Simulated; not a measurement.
# MgF2 (P4_2/mnm):Ni_Mg, thermodynamic levels from a 72-atom cell

Wanted: the transition levels of a substitutional impurity in MgF2 (P4_2/mnm), from a cell of 72 host atoms with 1 Mg taken out and 1 Ni put in.

Main program and level: unnamed code; place-levels on PBEsol runs: charge-transition levels and formation energies with image-charge correction and potential alignment at the atomic sites; PAW set soft_1.

## Step 1: The starting structure

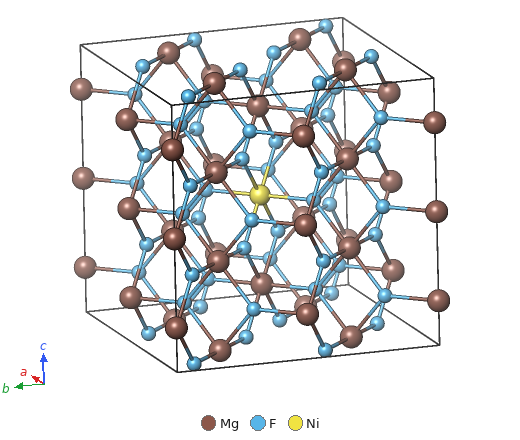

The cell as given, from a free direction (magnesium brown, fluorine blue, nickel yellow). Some periodic images of atoms are drawn too.

The cell holds 72 atoms: 23 Mg, 48 F and 1 Ni. Cell: a = 9.279 Å, b = 9.279 Å, c = 9.191 Å, α = 90.0°, β = 90.0°, γ = 90.0°. It derives from MgF2 (space group P4_2/mnm). Nearest the centre at fractional (0.500, 0.500, 0.667): Ni68 at 0.00 Å, F15 at 1.99 Å, F71 at 1.99 Å, F28 at 2.00 Å, F54 at 2.00 Å, F34 at 2.00 Å, F48 at 2.00 Å, Mg62 at 3.06 Å.

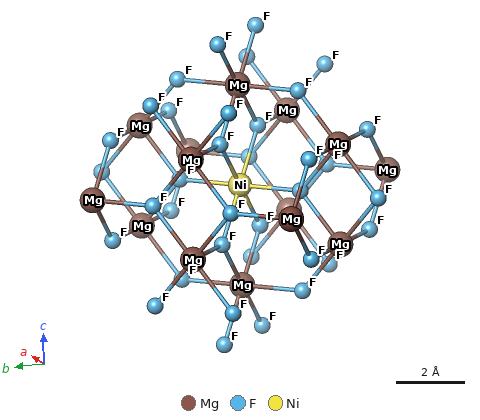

The atoms within 5 Å of the centre.

The host's dielectric constants go in as inputs: (2.03, 2.03, 2.06) for the electrons alone, (5.73, 5.73, 4.84) with the ions, from a response run on this crystal (DFPT, PBEsol) at that run's own cell.

The cell's shortest repeat is 9.2 Å.

## Step 2: The runs of each charge state

Levels follow from differences of total energies between charge states, each relaxed by itself.

Random displacements of about 0.05 Å break the site symmetry at the start, so that the relaxation can reach a distorted minimum if there is one. Forces are taken at one point at (¼, ¼, ¼). The cell holds 1 electron more than the neutral one, with a uniform background that keeps it neutral on the whole. The electron count is odd, so at least one spin is unpaired; this run locks the moment at 1 μB.

The sampling was tested on the host first: at the k-points planned (1x1x1 shifted 0.25 0.25 0.25) its energy lies 0.000 eV an atom from the dense-mesh value, under the bound of 0.02 eV set for this test; that bounds the host's error, not the defect's.

One state's input; the others differ in charge, spin, start and seed, and in occupations where the table says so.

The input, qm1_M1.relax_smeared/input.yaml:

```yaml
crystal:
  lattice:
    - [9.27873723, 0.0, 0.0]
    - [0.0, 9.27873723, 0.0]
    - [0.0, 0.0, 9.19092355]
  atoms:
    - { symbol: Mg, position: [0.25, 0.25, 0.16666667] }
    - { symbol: Mg, position: [0.0, 0.0, 0.0] }
[... 4 atom lines left out ...]
    - { symbol: Mg, position: [0.25, 0.25, 0.5] }
[... 5 atom lines left out ...]
    - { symbol: Mg, position: [0.25, 0.25, 0.83333333] }
[... 1 atom line left out ...]
    - { symbol: F, position: [0.34826869, 0.34826869, 0.66666667] }
[... 9 atom lines left out ...]
    - { symbol: Mg, position: [0.25, 0.75, 0.5] }
[... 2 atom lines left out ...]
    - { symbol: F, position: [0.40173131, 0.59826869, 0.5] }
[... 4 atom lines left out ...]
    - { symbol: F, position: [0.34826869, 0.84826869, 0.66666667] }
    - { symbol: F, position: [0.40173131, 0.59826869, 0.83333333] }
    - { symbol: F, position: [0.15173131, 0.65173131, 0.66666667] }
[... 7 atom lines left out ...]
    - { symbol: Mg, position: [0.75, 0.25, 0.5] }
[... 4 atom lines left out ...]
    - { symbol: F, position: [0.59826869, 0.40173131, 0.5] }
    - { symbol: Mg, position: [0.75, 0.25, 0.83333333] }
[... 1 atom line left out ...]
    - { symbol: F, position: [0.84826869, 0.34826869, 0.66666667] }
[... 1 atom line left out ...]
    - { symbol: F, position: [0.65173131, 0.15173131, 0.66666667] }
    - { symbol: F, position: [0.59826869, 0.40173131, 0.83333333] }
[... 1 atom line left out ...]
    - { symbol: Mg, position: [0.5, 0.5, 0.0] }
[... 4 atom lines left out ...]
    - { symbol: Mg, position: [0.75, 0.75, 0.5] }
    - { symbol: Mg, position: [0.5, 0.5, 0.33333333] }
[... 4 atom lines left out ...]
    - { symbol: Mg, position: [0.75, 0.75, 0.83333333] }
    - { symbol: Ni, position: [0.5, 0.5, 0.66666667], spin: 1.0 }
[... 2 atom lines left out ...]
    - { symbol: F, position: [0.65173131, 0.65173131, 0.66666667] }
    - { symbol: F, position: [0.59826869, 0.90173131, 0.83333333] }
  host:
    repeats: [2, 2, 3]
    atoms:
      - { symbol: Mg, position: [0.5, 0.5, 0.5] }
      - { symbol: Mg, position: [0.0, 0.0, 0.0] }
      - { symbol: F, position: [0.69653738, 0.69653738, 0.0] }
      - { symbol: F, position: [0.80346262, 0.19653738, 0.5] }
      - { symbol: F, position: [0.30346262, 0.30346262, 0.0] }
      - { symbol: F, position: [0.19653738, 0.80346262, 0.5] }
total_charge: -1
basis:
  ecutwfc: 420
  xc_grid: 2
hamiltonian:
  xc: pbesol
  pseudopotentials: { kind: paw, paw: { folder: soft_1 }, xc_functional: pbe }
kpoints:
  mp_grid: { grid: [1, 1, 1], shift: [0.25, 0.25, 0.25] }
magnetization:
  spin_polarized: true
  initial_magnetization: 1
  spin_locking: { lock_magnetization: hard }
scf:
  occupations: { method: fermi_dirac, width: 0.01 }
  max_iter: 80
output:
  forces: true
  charged_corrections:
    epsilon: [2.03, 2.03, 2.06]
    static_epsilon: [5.73, 5.73, 4.84]
    defect_position: [0.5, 0.5, 0.666667]
relax:
  f_tol: 0.02
  max_steps: 80
  random_displacement: { amplitude: 0.05, seed: 9223 }
checkpoint:
  write: "../qm1_M1.relax_smeared.run"
  compress: false
  write_wavefunctions: true
  write_every: 100000
```

On the command line:

```bash
> dft run input.yaml --threads 4 --pin off --max-ram 15073MiB --backend cpu --events-out ev --progress --plain --runs-dir out
```

Defect states can disperse in a cell of this size, so the energy is taken again at a 2×2×2 shifted mesh, on the relaxed structure.

The run of this state that the levels use, under PBEsol:

The input, qm1_M1.point/input.yaml:

```yaml
crystal:
  checkpoint: "../qm1_M1.relax_smeared.run"
  host: checkpoint
total_charge: -1
basis:
  ecutwfc: 420
  xc_grid: 2
hamiltonian:
  xc: pbesol
  pseudopotentials: { kind: paw, paw: { folder: soft_1 }, xc_functional: pbe }
kpoints:
  mp_grid: { grid: [2, 2, 2], shift: [0.5, 0.5, 0.5] }
magnetization:
  spin_polarized: true
  initial_magnetization: 1
  spin_locking: { lock_magnetization: hard }
scf:
  occupations: { method: fermi_dirac, width: 0.01 }
  max_iter: 80
output:
  forces: true
  eigenvalues: true
  charged_corrections:
    epsilon: [2.03, 2.03, 2.06]
    static_epsilon: [5.73, 5.73, 4.84]
    defect_position: [0.5, 0.5, 0.666667]
  eigenstates: { localisation: true }
  populations: true
  efg: {}
checkpoint:
  read: "../qm1_M1.relax_smeared.run"
  write: "../qm1_M1.point.run"
  compress: false
  write_wavefunctions: false
  write_every: 100000
```

Relaxations under PBEsol at one point at (¼, ¼, ¼); times on 4 threads of Arm Neoverse V2, shared host:

| charge | moment (μB) | occupations | outcome | steps | largest displacement against the far atoms (Å) | time |
| --- | --- | --- | --- | --- | --- | --- |
| −1 | 1 | fixed | not converged | - | - | 2.4 min |
| −1 | 1 | fermi-dirac | converged | 7 | 0.39 | 5.1 min |
| 0 | 0 | fixed | not converged | 2 | - | 2.3 min |
| 0 | 0 | fermi-dirac | converged | 4 | 0.02 | 1.8 min |
| 0 | 2 | fixed | converged | 4 | 0.01 | 1.8 min |
| +1 | 1 | fixed | converged | 14 | 0.17 | 8.5 min |
| +1 | 3 | fixed | converged | 5 | 0.09 | 2.6 min |

Single points under PBEsol at a 2×2×2 shifted mesh; times on 4 threads of Arm Neoverse V2, shared host:

| charge | moment (μB) | occupations | outcome | time |
| --- | --- | --- | --- | --- |
| −1 | 1 | fermi-dirac | converged | 3.2 min |
| 0 | 0 | fermi-dirac | converged | 3.1 min |
| 0 | 2 | fermi-dirac | converged | 2.8 min |
| +1 | 1 | fermi-dirac | converged | 3.4 min |
| +1 | 3 | fermi-dirac | converged | 2.8 min |

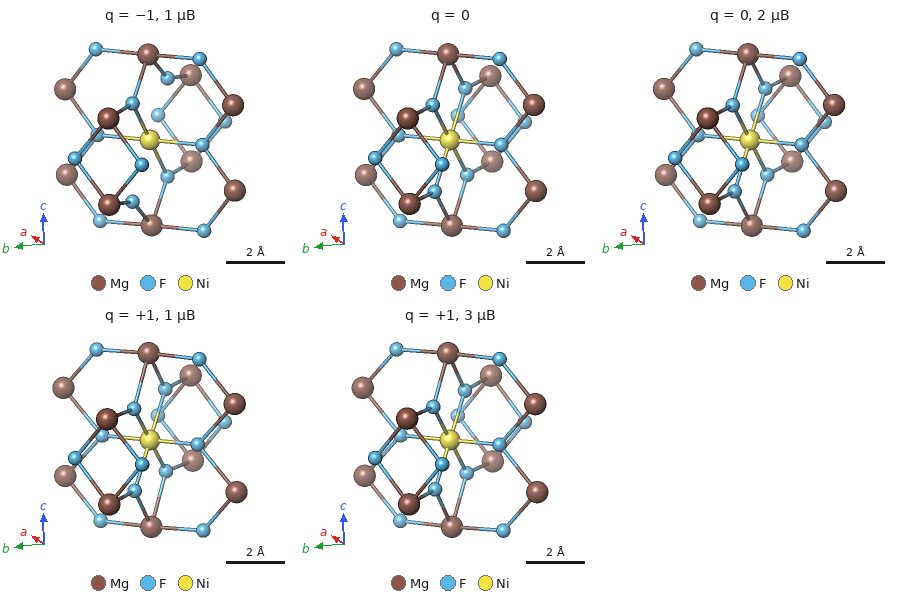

The structures near the centre after relaxation with PBEsol, by charge.

Distances (Å) from Ni68 to the nearest atoms after relaxation with PBEsol:

| charge | moment (μB) | 1. | 2. | 3. | 4. | 5. | 6. |
| --- | --- | --- | --- | --- | --- | --- | --- |
| −1 | 1 | F 2.03 | F 2.03 | F 2.08 | F 2.08 | F 2.39 | F 2.39 |
| 0 | 0 | F 1.98 | F 1.98 | F 2.02 | F 2.02 | F 2.02 | F 2.02 |
| 0 | 2 | F 1.99 | F 1.99 | F 2.01 | F 2.01 | F 2.01 | F 2.01 |
| +1 | 1 | F 1.84 | F 1.84 | F 1.84 | F 1.84 | F 1.99 | F 1.99 |
| +1 | 3 | F 1.90 | F 1.90 | F 1.93 | F 1.93 | F 1.93 | F 1.93 |

## Step 3: Placing the levels, PBEsol

A charged cell interacts with its images and the background, and its potential has another zero than the host's. place-levels removes the first by a point-charge model, screened by the static dielectric constant since the ions have relaxed around the charge, and the second by comparing potentials at atoms far from the defect.

The host is a run of the defect-free crystal in the same cutoffs, grids and k-points, so that basis and sampling errors cancel in part in the differences. Its band edges come from a run of the primitive cell that searches the zone for them. The host is run in a cell of 18 atoms on a matching mesh. Chemical potentials are energies per atom of Mg (hcp) and Ni (fcc), run with the same functional and cutoff.

The input, levels.point.yaml:

```yaml
host:
  run: host.point.run
  levels_from: { run: edges.point.run }
states: [qm1_M1.point.run, q0.point.run, q0_M2.point.run, qp1_M1.point.run, qp1_M3.point.run]
geometry_from:
  qm1_M1.point.run: qm1_M1.relax_smeared.run
  q0.point.run: q0.relax_smeared.run
  q0_M2.point.run: q0_M2.relax.run
  qp1_M1.point.run: qp1_M1.relax.run
  qp1_M3.point.run: qp1_M3.relax.run
  host.point.run: host.relax.run
chemical_potentials:
  Mg:
    energy: -1912.054729
    dataset: "<sha256 of the dataset>"
  Ni:
    energy: -5804.977605
    dataset: "<sha256 of the dataset>"
epsilon: [2.03, 2.03, 2.06]
static_epsilon: [5.73, 5.73, 4.84]
vertical:
  - { from: qm1_M1.point.run, to: qm1_M1.point_neutral.run }
  - { from: qp1_M1.point.run, to: qp1_M1.point_neutral.run }
  - { from: qp1_M3.point.run, to: qp1_M3.point_neutral.run }
```

On the command line:

```bash
> dft place-levels levels.point.yaml -- --threads 4 --pin off --max-ram 15073MiB
```

Numbers of over 12 decimals in the logs are rounded to 6 here.

Log:

```text
[... repeated set-up lines and file paths are left out, and long positions are rounded to six places ...]
(+1/0) 1.145 eV above the valence edge, 5.742 eV under the conduction edge
(0/-1) 6.053 eV above the valence edge, 0.834 eV under the conduction edge
formation energy of charge +1: +4.623 eV with the Fermi level at the valence edge
formation energy of charge 0: +5.768 eV with the Fermi level at the valence edge
formation energy of charge -1: +11.821 eV with the Fermi level at the valence edge
vertical -1 to 0: no energy, since no alignment is typed
  the change from vertical[0].from (qm1_M1.point.run) to vertical[0].to (qm1_M1.point_neutral.run): by its potential at epsilon [2.03, 2.03, 2.06] it stands at 0.501 0.500 0.667, with an rms radius of about 1.7 Å (0.9 0.9 1.1 Å across the planes of the cell's [...]
vertical +1 to 0: no energy, since no alignment is typed
  the change from vertical[1].from (qp1_M1.point.run) to vertical[1].to (qp1_M1.point_neutral.run): by its potential at epsilon [2.03, 2.03, 2.06] it stands at 0.500 0.500 0.666, with an rms radius of about 1.8 Å (1.0 1.0 1.1 Å across the planes of the cell's [...]
vertical +1 to 0: no energy, since no alignment is typed
  the change from vertical[2].from (qp1_M3.point.run) to vertical[2].to (qp1_M3.point_neutral.run): by its potential at epsilon [2.03, 2.03, 2.06] it stands at 0.500 0.500 0.668, with an rms radius of about 1.7 Å (1.0 1.0 1.0 Å across the planes of the cell's [...]
  edges by pbesol of host.levels_from (edges.point.run), its mesh sampled to repeats of 27.57 Å (the valence edge +0.099 eV and the conduction edge -0.585 eV from those of the host's own run), gap 6.887 eV; the host is sampled to repeats of 26.12 Å
  the defect's cells are sampled to repeats of 26.12 Å, like sampling
  charge +1: -88321.2770 eV with its correction of +0.450 eV, at epsilon [5.73, 5.73, 4.84], aligned at sites: +0.0427 eV, mean over 37 atomic sites at or beyond 4.60 Å from the defect at [0.5000, 0.5000, 0.6667], with +0.000000 for the charge's moments and [...]
  charge 0: +0.000 eV for its dipole among its images, +0.000 omitted
  charge -1: -88309.6687 eV with its correction of +0.334 eV, at epsilon [5.73, 5.73, 4.84], aligned at sites: +0.0728 eV, mean over 37 atomic sites at or beyond 4.60 Å from the defect at [0.5000, 0.5000, 0.6667], with -0.027110 for the charge's moments and [...]
  charge +1: states[4] (qp1_M3.point.run) stands 0.204 eV higher, with a moment of 3.00 μB against 1.00
  charge 0: states[1] (q0.point.run) stands 1.261 eV higher, with a moment of 0.00 μB against 2.00
  states[1] (q0.point.run): levels filled in part (TS 0.028 eV): its energy is of no whole electron's
  of states[3] (qp1_M1.point.run): its alignment with the host at atomic sites is doubtful: the mean over the far sites moves by +0.0706 eV from their farther parts to their nearer, more than 0.05 eV. [...]
  of states[2] (q0_M2.point.run): stability_check_not_made
  of states[4] (qp1_M3.point.run): its alignment with the host at atomic sites is doubtful: the mean over the far sites moves by +0.0581 eV from their farther parts to their nearer, more than 0.05 eV. [...]
  vertical[0].to (qm1_M1.point_neutral.run): levels filled in part (TS 0.025 eV): its energy is of no whole electron's
  of vertical[1].from (qp1_M1.point.run): its displacements don't fall off away from the defect: farther atoms stand 0.01 Å off the host's places. [...]
  vertical[1].to (qp1_M1.point_neutral.run): levels filled in part (TS 0.025 eV): its energy is of no whole electron's
  of vertical[1].to (qp1_M1.point_neutral.run): its displacements don't fall off away from the defect: farther atoms stand 0.01 Å off the host's places. [...]
  of vertical[2].from (qp1_M3.point.run): stability_check_not_made
  vertical[2].to (qp1_M3.point_neutral.run): levels filled in part (TS 0.028 eV): its energy is of no whole electron's
```

It took 0.48 s on 4 threads of Arm Neoverse V2, shared host.

Levels between the charges placed, in eV above the valence top:

|  | gap (eV) | (+1/0) | (0/−1) |
| --- | --- | --- | --- |
| PBEsol | 6.89 | 1.15 | 6.05 |

Corrections by state:

```
charge  moment (μB)  image terms and alignment (eV)  band filling (eV)                               ε used  over the lowest of its charge, as the program ranks them, band filling apart (eV)
    +1          1.0                           0.450                  -  principal values (4.84, 5.73, 5.73)                                                                              0.000
     0          2.0                           0.000                  -                                    -                                                                              0.000
    −1          1.0                           0.334                  -  principal values (4.84, 5.73, 5.73)                                                                              0.000
    +1          3.0                           0.464                  -  principal values (4.84, 5.73, 5.73)                                                                              0.204
     0          0.0                           0.000                  -                                    -                                                                              1.261
```

The charged structures listed were also run neutral, and place-levels reads from each pair, by the potential or the spins, how wide the charge is by which they differ; that can be the carrier of either run.

```
charge  rms radius (Å)  spread where it is widest against the cell (Å)  wide from (Å)  reading
    +1             1.8                                            1.08           1.59   narrow
    −1             1.7                                            1.09           1.59   narrow
```

The neutral runs of these pairs need not share the spin of the lowest neutral state, and very wide values only mean spread over the cell.

From the program's caveats on the states, each cut to its opening words:

- charge +1 (1 μB): its alignment with the host at atomic sites is doubtful: the mean over the far sites moves by +0.0706 eV from their farther parts to their nearer, more than [...]
- charge +1 (1 μB): its displacements don't fall off away from the defect: farther atoms stand 0.01 Å off the host's places
- charge +1 (1 μB), 0 (2 μB), +1 (3 μB): flagged: stability check not made
- charge +1 (3 μB): its alignment with the host at atomic sites is doubtful: the mean over the far sites moves by +0.0581 eV from their farther parts to their nearer, more than [...]

The host's formation energy from the elements is -3.531 eV per atom; it sets how far the chemical potentials can move.

Limit set by the element alone; other compounds of these elements are not counted. Chemical potentials from the elements' reference states: F 0.00 eV, Mg -10.59 eV, Ni 0.00 eV. Formation energy by charge state (F-rich; gap 6.89 eV):

```
charge  at valence top (eV)  at conduction bottom (eV)  correction included (eV)
    +1                -5.97                       0.92                      0.45
     0                -4.82                      -4.82                      0.00
    −1                 1.23                      -5.66                      0.33
```

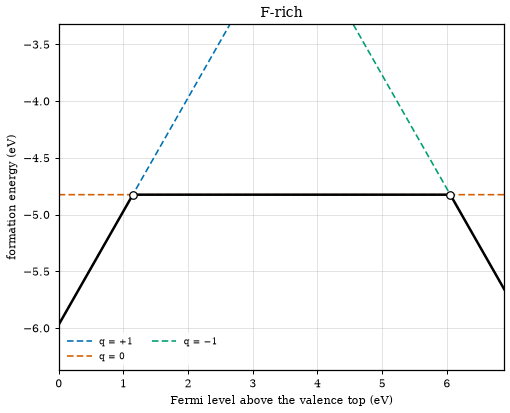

Formation energy against Fermi level; the thick line follows the lowest charge state and circles mark the transition levels.

Limit set by the element alone; other compounds of these elements are not counted. Chemical potentials from the elements' reference states: Mg 0.00 eV, F -5.30 eV, Ni 0.00 eV. Formation energies (Mg-rich), with the Fermi level at the valence top and at the conduction bottom (gap 6.89 eV):

| charge | at valence top (eV) | at conduction bottom (eV) | correction included (eV) |
| --- | --- | --- | --- |
| +1 | 4.62 | 11.51 | 0.45 |
| 0 | 5.77 | 5.77 | 0.00 |
| −1 | 11.82 | 4.93 | 0.33 |

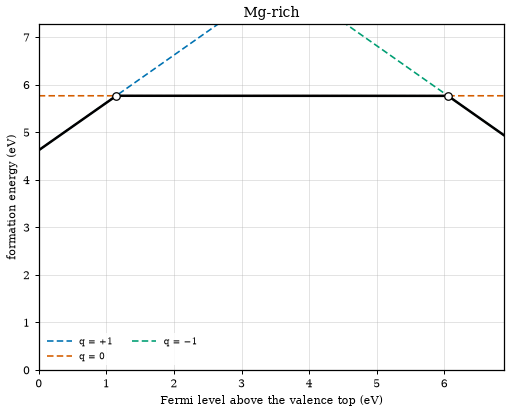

Formation energy against Fermi level; the thick line follows the lowest charge state and circles mark the transition levels.

## Step 4: Outcome

```json
{
 "gap of the host": "6.89 eV (PBEsol)",
 "level (plus 1/0)": "1.15 eV above the valence top",
 "level (0/minus 1)": "6.05 eV above the valence top",
 "lowest of the charges placed, just above the valence top (0.02 eV)": "+1",
 "lowest of the charges placed, just below the conduction bottom (0.02 eV)": "−1",
 "lowest formation energy at mid-gap of the charges run, F-rich": "-4.82 eV",
 "lowest formation energy at mid-gap of the charges run, Mg-rich": "5.77 eV"
}
```

**Reading.** Of the charges placed (−1, 0 and +1), the lowest changes at 1.15 eV (+1/0) and 6.05 eV (0/−1) above the valence top, in a gap of 6.89 eV. Charges above +1 and below −1 were not placed, so these runs say nothing of levels that involve them. States placed: +1 at 1 μB and 3 μB; 0 at 2 μB and 0 μB; −1 at 1 μB. Other spin states or structures, where not listed, weren't placed. Ni is taken at its element; compounds, which aren't counted here, bound the chemical potentials and would shift these formation energies. The lowest formation energy (F-rich) is negative across the gap, so the defect would form by itself: these chemical potentials lie beyond what competing compounds allow, or the host is unstable against it. The program doubts the alignment of potentials for at least one state, a sign that the cell is small. What this leaves open: PBEsol makes the gap too small and tends to spread out bound carriers; where a gas molecule sets a chemical potential or the host's formation energy, its binding is uncorrected.

[Logs are printed without paths, hosts, clocks, repeated set-up lines and the standing remarks that a program may print on its own settings, such as how far it seeks lower states.]

[Hosts, paths, dates, database ids (printed as entryN), source tags and the programs' standing remarks are cut or masked in the printed files.]

[Where a table of states has a column of steps, it counts the stored structures, which are thinned; the runs took as many ionic steps or more.]

[A defect's name tells the site on which it was built; relaxed atoms can leave that site.]

[For some hosts the program warned that the k-mesh of the response run may be too coarse for force constants and the static dielectric constant; such warnings are not shown here.]
